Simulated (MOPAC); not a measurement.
**CH3Cl (chloromethane): MNDO**

Aim: a geometry optimisation of CH3Cl (chloromethane). 

The calculation is run with MOPAC 23.2.5.

4 further runs of the same task are left out: 4 set aside as unsound or not needed.

**Measured values to compare with.**

From NIST CCCBDB, for the gas: dipole moment 1.87 D.

From Active Thermochemical Tables, for the gas at 298.15 K: heat of formation -19.7 kcal/mol.

The runs below are set against these values where they give the same quantity.

## 1. The molecule

The species is CH3Cl (5 atoms), meant as a singlet with charge 0. As SMILES, `CCl`. All atoms were displaced at random from a relaxed shape. The run starts from this shape.

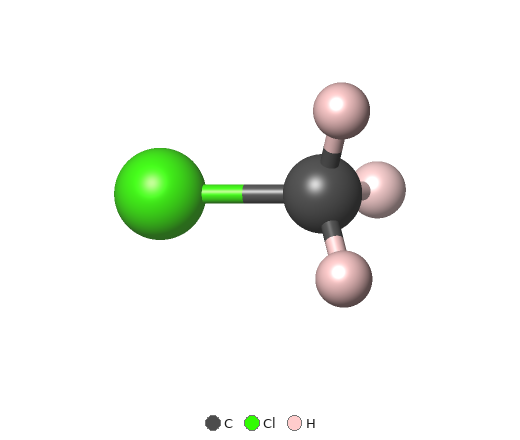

The structure, seen from a chosen angle (carbon dark grey, chlorine green, hydrogen pink).

## 2. A geometry optimisation at MNDO

Contents of ch3cl.mop:

```
MNDO DISP BONDS MULLIK GNORM=0.01 CYCLES=300 AUX(PRECISION=9) THREADS=1
CH3Cl

C     -0.124384     0.006668     0.036829
Cl     1.462329    -0.281365    -0.672877
H     -0.280321    -0.713345     0.840481
H     -0.860674    -0.113440    -0.707436
H     -0.151990     1.008509     0.448349
```

On the command line:

```sh
$ mopac ch3cl.mop
```

ch3cl.out:

```text
MOPAC v23.2.5
MNDO CALCULATION RESULTS
[...]
 *  GNORM      - EXIT WHEN GRADIENT NORM DROPS BELOW 0.010
[...]
           Empirical Formula: C H3 Cl  =     5 atoms
      MOLECULAR POINT GROUP   :   Cs
[...]
 CYCLE:     1 TIME:   0.004 TIME LEFT:  2.00D  GRAD.:    69.087 HEAT: -20.59841
[...]
 CYCLE:    23 TIME:   0.004 TIME LEFT:  2.00D  GRAD.:     0.021 HEAT: -22.51566
[...]
     SCF FIELD WAS ACHIEVED
[...]
                              SUM =        -22.51566 KCAL/MOL = FINAL HEAT OF FORMATION
          TOTAL ENERGY            =       -525.75916 EV
          ELECTRONIC ENERGY       =       -982.11500 EV
          CORE-CORE REPULSION     =        456.35584 EV
          COSMO AREA              =         77.39 SQUARE ANGSTROMS
          COSMO VOLUME            =         59.92 CUBIC ANGSTROMS
          GRADIENT NORM           =          0.02101          =       0.00940 PER ATOM
          IONIZATION POTENTIAL    =         12.241185 EV
          HOMO LUMO ENERGIES (EV) =        -12.241  0.998
          NO. OF FILLED LEVELS    =          7
          MOLECULAR WEIGHT        =         50.4877         POINT GROUP:  C3v
[...]
                             CARTESIAN COORDINATES
   1    C       -0.137038090     0.007712227     0.050816088
   2   Cl        1.476518014    -0.283251134    -0.679022351
   3    H       -0.285985862    -0.730063315     0.856352079
   4    H       -0.896590315    -0.115170912    -0.738691890
   5    H       -0.150878964     1.034539873     0.451896488
           Empirical Formula: C H3 Cl  =     5 atoms
      MOLECULAR POINT GROUP   :   C3v
[...]
              NET ATOMIC CHARGES AND DIPOLE CONTRIBUTIONS
  ATOM NO.   TYPE          CHARGE      No. of ELECS.   s-Pop       p-Pop
    1          C           0.153652        3.8463     1.23939     2.60696
    2         Cl          -0.214305        7.2143     1.98514     5.22916
    3          H           0.020214        0.9798     0.97979
    4          H           0.020208        0.9798     0.97979
    5          H           0.020230        0.9798     0.97977
 DIPOLE           X         Y         Z       TOTAL
 POINT-CHG.    -1.750     0.316     0.792     1.947
 HYBRID        -0.024     0.004     0.011     0.026
 SUM           -1.774     0.320     0.803     1.973
[...]
 * JOB ENDED NORMALLY *
[...]
```

Wall time 0.08 s (1 thread of Arm Neoverse N1, shared host).

Steps, from the record of the run:

```csv
step,energy from the first frame kept (eV),largest force (eV/Å)
0,0.0000,2.1535
1,-0.0255,2.1392
2,-0.0713,0.6064
3,-0.0794,0.4392
4,-0.0820,0.1255
5,-0.0824,0.0940
6,-0.0828,0.0457
7,-0.0831,0.0226
8,-0.0831,0.0159
9,-0.0831,0.0098
10,-0.0831,0.0043
11,-0.0831,0.0015
12,-0.0831,0.0008
13,-0.0831,0.0006
14,-0.0831,0.0006
15,-0.0831,0.0005
16,-0.0831,0.0005
17,-0.0831,0.0008
18,-0.0831,0.0005
19,-0.0831,0.0005
20,-0.0831,0.0005
21,-0.0831,0.0005
22,-0.0831,0.0005
```

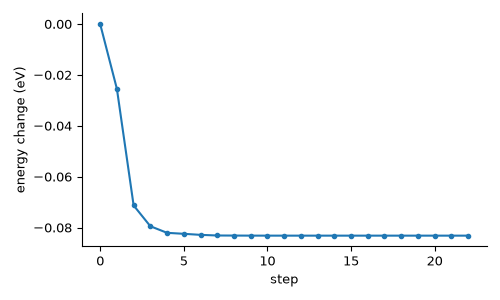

Energy along the run.

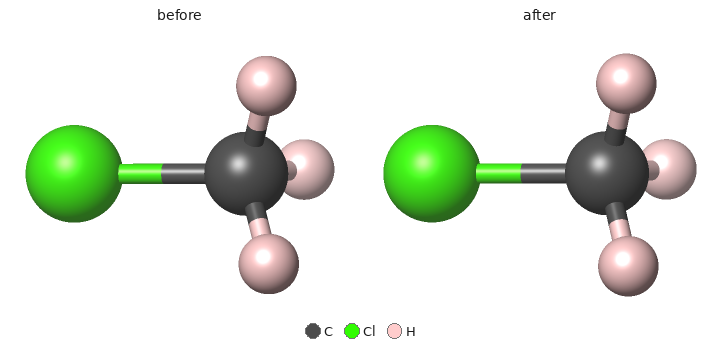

Before and after, at one scale.

After the run. Bond lengths: C1–Cl2 1.795 Å, C1–H3 1.102 Å, C1–H4 1.102 Å, C1–H5 1.102 Å. Angles: Cl2–C1–H3 108.1°, Cl2–C1–H4 108.1°, Cl2–C1–H5 108.1°, H3–C1–H4 110.8°, H3–C1–H5 110.8°, H4–C1–H5 110.8°.

## 3. What came out

Level: MNDO.

| quantity | value |
| --- | --- |
| total energy at the end | -19.32129 Eh |
| dipole moment | 1.97 D |
| HOMO energy | -12.24 eV |
| LUMO energy | 1.00 eV |
| HOMO–LUMO gap | 13.24 eV |
| heat of formation | -22.5 kcal/mol |

What this shows: At the final geometry: Bond lengths: C1–Cl2 1.795 Å, C1–H3 1.102 Å, C1–H4 1.102 Å, C1–H5 1.102 Å. Angles: Cl2–C1–H3 108.1°, Cl2–C1–H4 108.1°, Cl2–C1–H5 108.1°, H3–C1–H4 110.8°, H3–C1–H5 110.8°, H4–C1–H5 110.8°. The optimisation took 22 steps and changed the energy by -0.083 eV. Experiment gives 1.87 D for the dipole moment (NIST CCCBDB), so the computed value is 0.10 D (6 %) too high. The measured heat of formation at 298 K is -19.7 kcal/mol (Active Thermochemical Tables); the method is off by -2.8 kcal/mol.
